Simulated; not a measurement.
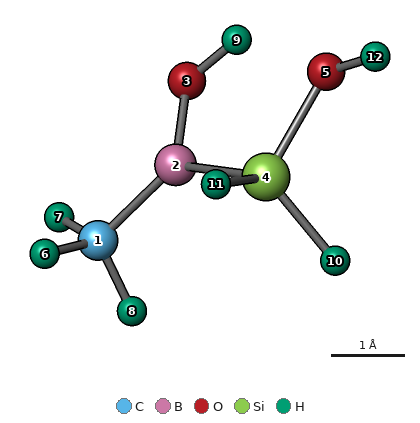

Figure 1. The structure (ball-and-stick view, seen at a tilt; atoms are numbered from 1 in the order of the input). Bond lengths as drawn: B–C 1.56 Å, B–O 1.36 Å, B–Si 2.04 Å, C–H 1.09 to 1.10 Å, H–O 0.96 to 0.97 Å, H–Si 1.49 Å and O–Si 1.67 Å.

CH$_{7}$BO$_{2}$Si: single-point calculation

System: CH$_{7}$BO$_{2}$Si, SMILES CB(O)[SiH2]O.
Method: RKS PBEsol/cc-pVTZ-rifit.

Some settings of this run were made unusual or wrong on purpose. The geometry comes from this level: PBE0-D4/def2-TZVP.

### Input
```yaml
crystal:
  periodic: [false, false, false]
  atoms:
    - {symbol: C, position_ang: [-1.857194, 0.729546, -0.213603]}
    - {symbol: B, position_ang: [-0.371557, 0.315201, -0.458194]}
    - {symbol: O, position_ang: [0.210528, 0.605137, -1.647858]}
    - {symbol: Si, position_ang: [0.859002, -0.648596, 0.845156]}
    - {symbol: O, position_ang: [2.247651, -0.745426, -0.077797]}
    - {symbol: H, position_ang: [-1.930401, 1.397890, 0.651927]}
    - {symbol: H, position_ang: [-2.305896, 1.227333, -1.076313]}
    - {symbol: H, position_ang: [-2.465347, -0.145553, 0.041382]}
    - {symbol: H, position_ang: [1.127968, 0.304960, -1.687358]}
    - {symbol: H, position_ang: [0.406064, -2.014455, 1.249487]}
    - {symbol: H, position_ang: [1.130212, 0.084543, 2.119158]}
    - {symbol: H, position_ang: [3.025971, -1.165680, 0.288013]}
basis:
  gaussian: {orbitals: cc-pVTZ-rifit, point_charges: [{charge: 1.00, position_ang: [7.928, 0.635, 0.109]}]}
hamiltonian: {xc: {name: PBEsol}}
```

Run on 4 threads of Arm Neoverse V1, 23 GiB of memory available, shared host.

Command:
```bash
dft run in.yaml --threads 4 --pin off --events-out ev --progress --plain --max-ram 10444MiB
```

### Output
```
Functional definition: PBEsol
  name "PBEsol"
  cite "Perdew et al., Phys. Rev. Lett. 100, 136406 (2008) doi:10.1103/PhysRevLett.100.136406"
  cite "Perdew, Burke & Ernzerhof, Phys. Rev. Lett. 77, 3865 (1996) doi:10.1103/PhysRevLett.77.3865"
  parent pbesol
  exchange = pbesol_x
  correlation = pbesol_c
1768 factors; their error is unknown
mean field evaluation 1: about -13595.8885 eV, gradient 5.0e1 eV
mean field evaluation 2: about -13589.0767 eV, gradient 7.7e1 eV
mean field evaluation 4: about -13600.7226 eV, gradient 4.6e0 eV
mean field evaluation 8: about -13600.7644 eV, gradient 3.5e-1 eV
mean field evaluation 16: about -13600.7526 eV, gradient 5.3e-4 eV
a density is far from that of the atoms, so the factors are made again for it
3828 factors; integrals over basis functions are off by at most 7.7e-4 eV
mean field -13600.75242499 eV, -499.8184326972 hartree, gradient 4.5e-5 eV, S^2 0.000000; 0 other end points of the search recorded, 0 dependent functions left out
reference -13600.75244494 eV, -499.8184334305 hartree; 24, 24 occupied and 632, 632 virtual orbitals, 3828 factors
Total energy: -13600.75244494 eV, -499.8184334305 hartree
```

### What the run reported

```csv
quantity,value
outcome,converged
total energy,−13600.7524 eV
SCF solution under orbital rotations,stable
wall time,39 s (CPU time 2.1 min)
peak memory,5.2 GiB
```

### Diagnosis

The input was spoiled on purpose: basis. The program still converged, but the numbers can't be taken as results for the intended system.
